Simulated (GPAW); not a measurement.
# A GW run on SnSe2 (P-3m1) in GPAW, with inputs changed

A base run on SnSe2 (P-3m1), then changed inputs.

Method: PBE and many-body steps on it, plane waves, in GPAW 26.7.0.

## Step 1: Set-up

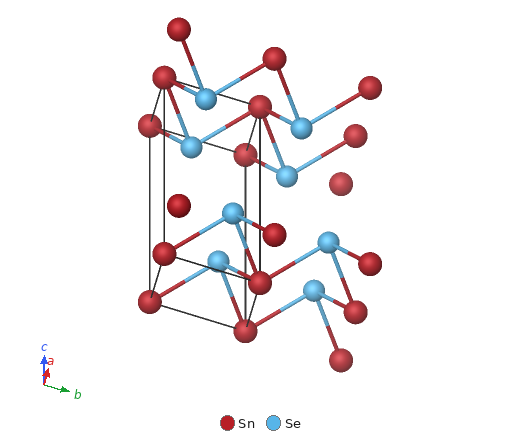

Start, viewed from a free direction; tin red, selenium blue. 2×2×1 cells are drawn. Bonds to atoms that aren't drawn are left out. Some periodic images of atoms are drawn too.

Structure file:

```xyz
3
Lattice="3.8110 0.0000 0.0000 -1.9055 3.3004 0.0000 0.0000 0.0000 6.1360" Properties=species:S:1:pos:R:3 pbc="T T T"
Sn    0.0000    0.0000    0.0000
Se    0.0000    2.2003    1.5279
Se    1.9055    1.1001    4.6081
```

The cell and positions come from the Crystallography Open Database and are kept as given unless a step says otherwise.

## Step 2: Base

This step: GPAW 26.7.0; G0W0 on PBE, plane waves, PAW.

G0W0 replaces the xc potential by the self-energy, built once from these orbitals. Only a window of levels is corrected, while the sums run over the empty bands that the input names.

run.py reads:

```python
import json
import numpy as np
from gpaw.mpi import world
from gpaw.response.g0w0 import G0W0

gw = G0W0('full.gpw',
    filename='gw',
    kpts=[0, 22],
    bands=(11, 15),
    ecut=60,
    nbands=81,
    integrate_gamma='WS',
    ppa=True)
gw.calculate()
res = {mode: {k: v for k, v in r.items() if k != 'sigma_eskwn'}
       for mode, r in gw.all_results.items()}

if world.rank == 0:
    with open('result.json', 'w') as f:
        json.dump(res, f, default=lambda x: x.tolist())
```

On the command line:

```console
$ mpirun -n 4 gpaw python run.py
```

Numbers of over 12 decimals in the logs are rounded to 6 here.

Output:

```text
Using integrator: PointIntegrator
FrequencyGridDescriptor(from 0.000+0.000j to 0.000+27.211j eV, 2 points)
Nonperiodic BCs:  [False False False]
Using integrator: PointIntegrator
FrequencyGridDescriptor(from 0.000+0.000j to 0.000+27.211j eV, 2 points)
Nonperiodic BCs:  [False False False]
  ___  _ _ _
 |   || | | |
 | | || | | |
 |__ ||_____|
 |___|

BZ k-points: Symmetries present (total): 12

  [... matrices ...]
144 k-points: 6 x 6 x 4 Monkhorst-Pack grid + [1/12,1/12,1/8]
24 k-points in the irreducible part of the Brillouin zone
       k-points in crystal coordinates                weights
   0:     0.00000000    0.00000000    0.00000000          1/144
   1:     0.00000000    0.00000000    0.25000000          2/144
   2:     0.00000000    0.00000000    0.50000000          1/144
   3:     0.16666667    0.00000000   -0.25000000          6/144
   4:     0.16666667    0.00000000    0.00000000          6/144
   5:     0.16666667    0.00000000    0.25000000          6/144
   6:     0.16666667    0.00000000    0.50000000          6/144
   7:     0.33333333   -0.16666667    0.00000000          6/144
   8:     0.33333333   -0.16666667    0.25000000         12/144
   9:     0.33333333   -0.16666667    0.50000000          6/144
          ...
  23:     0.50000000    0.50000000    0.50000000          3/144

Distributing spins, k-points and bands (1 x 2 x 4) over 4 processes
Number of blocks: 1

Quasi particle states:
k-points (IBZ indices): [0, 22]
Band range: (11, 15)
  [... matrices ...]
Computational parameters:
Plane wave cut-off: 60 eV
Number of bands: 81
Coulomb cutoff: None
Broadening: 0.1 eV

fxc modes: GW
Kernel: RPA
Using Godby-Needs plasmon-pole approximation:
  Fitting energy: i*E0, E0 = 1.000 Hartree
Summing all q:

Calculating screened Coulomb potential
No Coulomb truncation
FrequencyGridDescriptor(from 0.000+0.000j to 0.000+27.211j eV, 2 points)
Removing empty qpoint cache files...

Calculating chi0 body with:
    Ground state adapter containing:
    Number of spins: 1
    Number of kpoints: 144
    Number of irreducible kpoints: 24
    Number of completely occupied states: 13
    Number of partially occupied states: 13
    Occupied states memory: 2.5390625 M / cpu

    Linear response parametrization:
    q_c: [1.3877787807814457e-17, 1.3877787807814457e-17, 0.0]
    Number of frequency points: 2
    Planewave cutoff: 60.0
    Number of bands: 81
    Number of planewaves: 97
    Broadening (eta): 1e-06
    comm.size: 4
    kncomm.size: 4
    blockcomm.size: 1

    Memory estimate of potentially large arrays:
        chi0_wGG: 0.287140 M / cpu
Integrating chi0 body.

Symmetries of q_c:
    Direct symmetries (Uq -> q): 12
    Indirect symmetries (TUq -> q): 0
In total 12 allowed symmetries.

  [... matrices ...]
24 groups of equivalent kpoints. 83.333333% reduction.

Integral kind: response function
Integrating chi0 head and wings.

Symmetries of q_c:
    Direct symmetries (Uq -> q): 12
    Indirect symmetries (TUq -> q): 0
In total 12 allowed symmetries.

  [... matrices ...]
24 groups of equivalent kpoints. 83.333333% reduction.

Integral kind: response function wings

Calculating chi0 body with:
    Ground state adapter containing:
    Number of spins: 1
    Number of kpoints: 144
    Number of irreducible kpoints: 24
    Number of completely occupied states: 13
    Number of partially occupied states: 13
[... the further q-points ...]

Results:
f:      Occupation numbers
eps:     KS-eigenvalues [eV]
vxc:     KS vxc [eV]
exx:     Exact exchange [eV]
sigma:   Self-energies [eV]
dsigma:  Self-energy derivatives
Z:       Renormalization factors
qp:      QP-energies [eV]

k-point 0 (0): (0.000, 0.000, 0.000)                GW
band       f     eps     vxc     exx   sigma  dsigma       Z      qp
                                                                   GW
  11   1.000   4.746 -15.542 -17.578   1.942  -0.281   0.780   4.673
  12   1.000   5.136 -15.580 -17.829   2.158  -0.281   0.781   5.064
  13   0.000   6.240 -15.142 -11.865  -2.459  -0.241   0.806   6.900
  14   0.000   8.084 -12.289  -8.207  -3.521  -0.240   0.806   8.536

k-point 1 (22): (0.500, 0.500, 0.250)                GW
band       f     eps     vxc     exx   sigma  dsigma       Z      qp
                                                                   GW
  11   1.000   4.336 -14.504 -16.994   2.203  -0.287   0.777   4.113
  12   1.000   4.640 -15.280 -17.463   2.024  -0.283   0.779   4.516
  13   0.000   5.961 -13.926 -10.728  -2.534  -0.251   0.799   6.492
  14   0.000   9.146 -11.821  -7.623  -3.700  -0.238   0.808   9.548
```

Run time: 62 s. Hardware: 4 MPI ranks of Intel Xeon 6975P-C (Granite Rapids), shared host; peak memory 1.2 GiB.

This step gave:

```
G0W0 gap on the points computed              : 1.428 eV
least direct G0W0 gap on the computed points : 1.835 eV
Z at the valence top                         : 0.7807
Z at the conduction bottom                   : 0.7992
starting gap on the mesh                     : 0.8257 eV
k of the valence top                         : 0, 0, 0
k of the conduction bottom                   : 0.5, 0.5, 0.25
```

The gap on the mesh goes from 0.83 eV to 1.43 eV, a correction of +0.60 eV.

## Step 3: Treatment of q = 0

Edit run.py of step 2 so:

```diff
@@ -9,5 +9,5 @@
     bands=(11, 15),
-    ecut=60,
-    nbands=81,
-    integrate_gamma='WS',
+    ecut=80,
+    nbands=125,
+    integrate_gamma='reciprocal',
     ppa=True)
```

On the command line:

```console
$ mpirun -n 4 gpaw python run.py
```

Output:

```text
Using integrator: PointIntegrator
FrequencyGridDescriptor(from 0.000+0.000j to 0.000+27.211j eV, 2 points)
Nonperiodic BCs:  [False False False]
Using integrator: PointIntegrator
FrequencyGridDescriptor(from 0.000+0.000j to 0.000+27.211j eV, 2 points)
Nonperiodic BCs:  [False False False]
  ___  _ _ _
 |   || | | |
 | | || | | |
 |__ ||_____|
 |___|

BZ k-points: Symmetries present (total): 12

  [... matrices ...]
144 k-points: 6 x 6 x 4 Monkhorst-Pack grid + [1/12,1/12,1/8]
24 k-points in the irreducible part of the Brillouin zone
       k-points in crystal coordinates                weights
   0:     0.00000000    0.00000000    0.00000000          1/144
   1:     0.00000000    0.00000000    0.25000000          2/144
   2:     0.00000000    0.00000000    0.50000000          1/144
[...]
9:     0.33333333   -0.16666667    0.50000000          6/144
          ...
  23:     0.50000000    0.50000000    0.50000000          3/144

Distributing spins, k-points and bands (1 x 2 x 4) over 4 processes
Number of blocks: 1

Quasi particle states:
k-points (IBZ indices): [0, 22]
Band range: (11, 15)
  [... matrices ...]
Computational parameters:
Plane wave cut-off: 80 eV
Number of bands: 125
Coulomb cutoff: None
Broadening: 0.1 eV

fxc modes: GW
Kernel: RPA
Using Godby-Needs plasmon-pole approximation:
  Fitting energy: i*E0, E0 = 1.000 Hartree
Summing all q:

Calculating screened Coulomb potential
No Coulomb truncation
FrequencyGridDescriptor(from 0.000+0.000j to 0.000+27.211j eV, 2 points)
Removing empty qpoint cache files...

Calculating chi0 body with:
    Ground state adapter containing:
    Number of spins: 1
    Number of kpoints: 144
    Number of irreducible kpoints: 24
    Number of completely occupied states: 13
[...]
q_c: [1.3877787807814457e-17, 1.3877787807814457e-17, 0.0]
    Number of frequency points: 2
    Planewave cutoff: 80.0
    Number of bands: 125
    Number of planewaves: 135
    Broadening (eta): 1e-06
    comm.size: 4
    kncomm.size: 4
    blockcomm.size: 1

    Memory estimate of potentially large arrays:
        chi0_wGG: 0.556183 M / cpu
Integrating chi0 body.

Symmetries of q_c:
    Direct symmetries (Uq -> q): 12
    Indirect symmetries (TUq -> q): 0
In total 12 allowed symmetries.

  [... matrices ...]
24 groups of equivalent kpoints. 83.333333% reduction.

Integral kind: response function
Integrating chi0 head and wings.

Symmetries of q_c:
    Direct symmetries (Uq -> q): 12
    Indirect symmetries (TUq -> q): 0
In total 12 allowed symmetries.

  [... matrices ...]
24 groups of equivalent kpoints. 83.333333% reduction.

Integral kind: response function wings

Calculating chi0 body with:
    Ground state adapter containing:
    Number of spins: 1
    Number of kpoints: 144
    Number of irreducible kpoints: 24
    Number of completely occupied states: 13
    Number of partially occupied states: 13
[... the further q-points ...]

Results:
f:      Occupation numbers
eps:     KS-eigenvalues [eV]
vxc:     KS vxc [eV]
exx:     Exact exchange [eV]
sigma:   Self-energies [eV]
dsigma:  Self-energy derivatives
Z:       Renormalization factors
qp:      QP-energies [eV]

k-point 0 (0): (0.000, 0.000, 0.000)                GW
band       f     eps     vxc     exx   sigma  dsigma       Z      qp
                                                                   GW
  11   1.000   4.746 -15.542 -17.578   1.704  -0.285   0.778   4.488
  12   1.000   5.136 -15.580 -17.829   1.912  -0.285   0.778   4.873
  13   0.000   6.240 -15.142 -11.865  -2.633  -0.243   0.805   6.758
[...]
k-point 1 (22): (0.500, 0.500, 0.250)                GW
band       f     eps     vxc     exx   sigma  dsigma       Z      qp
                                                                   GW
[...]
13   0.000   5.961 -13.926 -10.728  -2.696  -0.253   0.798   6.362
  14   0.000   9.146 -11.821  -7.623  -3.846  -0.239   0.807   9.429
```

It took 2 min on 4 MPI ranks; peak memory 1.5 GiB; 8.1 min of CPU time.

Numbers from this step:

| Property | Result |
| --- | --- |
| G0W0 gap on the points computed | 1.489 eV |
| least direct G0W0 gap on the computed points | 1.885 eV |
| Z at the valence top | 0.7781 |
| Z at the conduction bottom | 0.7979 |
| starting gap on the mesh | 0.8257 eV |
| k of the valence top | 0, 0, 0 |
| k of the conduction bottom | 0.5, 0.5, 0.25 |

Against G0W0 in GPAW (6×6×4 mesh, 81 bands, screening to 60 eV, Godby-Needs plasmon pole), the gap moves by +0.061 eV.

## Step 4: Point off the mesh

Edit run.py of step 3 so:

```diff
@@ -7,3 +7,3 @@
     filename='gw',
-    kpts=[0, 22],
+    kpts=[[0.137, 0.291, 0]],
     bands=(11, 15),
@@ -11,3 +11,3 @@
     nbands=125,
-    integrate_gamma='reciprocal',
+    integrate_gamma='WS',
     ppa=True)
```

On the command line:

```console
$ mpirun -n 4 gpaw python run.py
```

Output:

```text

--- the script ended with ---
ValueError: Could not find k-point: [0.137, 0.291, 0]
```

Wall time 12 s (4 MPI ranks); peak memory 0.62 GiB.

The run stopped with an error after 12 s.

The program's words: ValueError: Could not find k-point: [0.137, 0.291, 0]

The fault put into this input: point off the mesh.

## Step 5: Side by side

Times are wall times on 4 MPI ranks of Intel Xeon 6975P-C (Granite Rapids), shared host, good to a factor of about two.

```tsv
run	mesh	bands	screening cutoff (eV)	DFT gap (eV)	gap on the mesh (eV)	direct (eV)	time
base	6×6×4	81	60	0.826	1.428	1.835	62 s
treatment of q = 0	6×6×4	125	80	0.826	1.489	1.885	2 min
```

## Step 6: Results

- base: 1.428 eV
- treatment of q = 0: 1.489 eV
- known limits: not at the basis limit; no spin-orbit coupling; coarse k mesh

What this shows: Treatment of q = 0: +0.061 eV against base (keys changed: ecut_chi, nbands and integrate_gamma; the shift is their joint effect). Bands and cutoff are finite, so the gap is not at the basis limit. The miss can reach some tenths of an eV and take either sign; the mesh is an error of its own. These stock PAW sets were not made for GW; the filled d or f shell of Se lies in the frozen core, which bears on start and correction. In the G0W0 runs levels were corrected at 2 k points alone, so a gap called «on the mesh» is the least over those, and an edge elsewhere would be missed. A denser mesh or path gives a starting gap of 0.74 eV: the GW mesh misses a band edge, so its gaps are not the fundamental one. The 6×6×4 mesh is coarse for this cell, which bears on the long-range parts of exchange and screening. The many-body steps are scalar-relativistic: spin-orbit coupling is not in them.

[Paths, hosts, dates, memory and timing lines, banners, echoed tables and standing remarks are left out of the program output.]

[Logs are printed without paths, hosts, clocks, repeated set-up lines and the standing remarks that a program may print on its own settings, such as how far it seeks lower states.]

[Runs of the session that timed out or met a known fault of the program may be left out.]

[Hosts, paths, dates, database ids (printed as entryN), source tags and the programs' standing remarks are cut or masked in the printed files.]
